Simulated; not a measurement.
The system is CdClF (model structure).

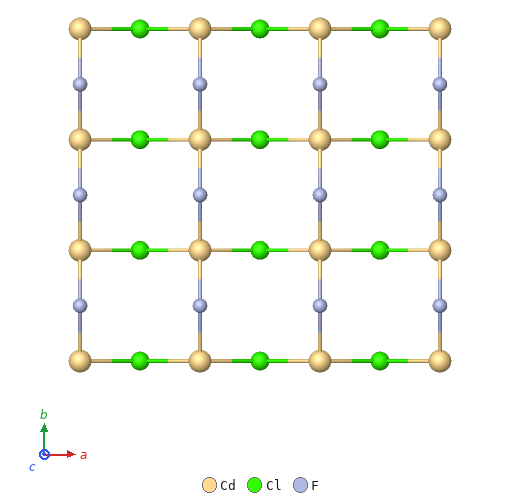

The structure (cadmium orange, chlorine green, fluorine light blue). 3×3×1 cells are drawn. Some periodic images of atoms are drawn too.

The cell holds 3 atoms: 1 Cd, 1 Cl and 1 F. Its edges and angles: a = 4.130 Å, b = 3.811 Å, c = 28.881 Å, α = 90.0°, β = 90.0°, γ = 90.0°. The Cl of the upper face replaced by F in a single layer of CdCl2. Vacuum lies along c.

```xyz
3
Lattice="4.1297 0.0000 0.0000 0.0000 3.8107 0.0000 0.0000 0.0000 28.8806" Properties=species:S:1:pos:R:3
Cd    0.0000    0.0000    9.5674
Cl    2.0648    0.0000    8.1636
F     0.0000    1.9053   10.5814
```

Level of theory: DFT, PBE, plane-wave PAW, default files, with spin-orbit coupling, independent-particle optical response without local fields. Settings: response mesh 12×12×1, line width 0.1 eV, cutoff 420 eV, fixed occupations, spin orbit on, geometry relaxed. Values taken over the cell's volume include its vacuum. Excitons and phonon-assisted transitions are missing, and so are local fields; PBE gaps are as a rule too small, which pulls the onset down and the polarisability up.

**Question.** Predict the Im polarisability per area against photon energy.

Light drives vertical transitions, so the absorption sets in only above the least direct gap, 3.27 eV, apart from the broadening. Distinct peaks of the Im polarisability per area (E ∥ x) stand at 5.75, 6.75, 8.65 and 10.75 eV; the one at 8.65 eV is strongest. It passes 3 % of its top at 3.75 eV.

The Im polarisability per area has structure finer than the step of the table below, so its rows give means over 1 eV, whole bins alone (the curve runs from 0 to 12 eV). Peaks (eV: height): E ∥ x 5.8: 1.24, 6.8: 0.879, 8.7: 1.65, 10.8: 1.54; E ∥ y 3.4: 0.349, 6.2: 0.836, 8.2: 0.677, 8.8: 0.999, 9.5: 1.04, 10.3: 1.97, 11.2: 1.22.

Im polarisability per area against photon energy; means over each step:

```csv
photon energy (eV),E ∥ x (Å),E ∥ y (Å)
2,0,0
3,8.3e-4,0.0846
4,0.620,0.240
5,0.963,0.225
6,0.854,0.557
7,0.734,0.403
8,1.05,0.483
9,1.15,0.786
10,0.881,1.22
11,1.01,1.09
```

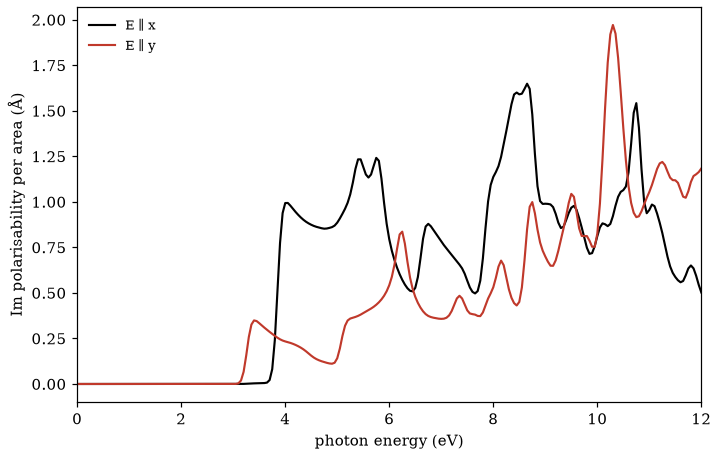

Im polarisability per area against photon energy.

The run (SCF and optical response, PBE, spin-orbit, CdClF, 3 atoms, k-mesh 7×7×1, cutoff 420 eV, dense mesh 12×12×1) took 6.7 min on 4 threads of Intel Xeon Platinum 8259CL at 2.50GHz (Skylake/Cascade Lake), shared host.

[Logs are printed without paths, hosts, clocks, repeated set-up lines and the standing remarks that a program may print on its own settings, such as how far it seeks lower states.]

[Hosts, paths, dates, database ids (printed as entryN), source tags and the programs' standing remarks are cut or masked in the printed files.]
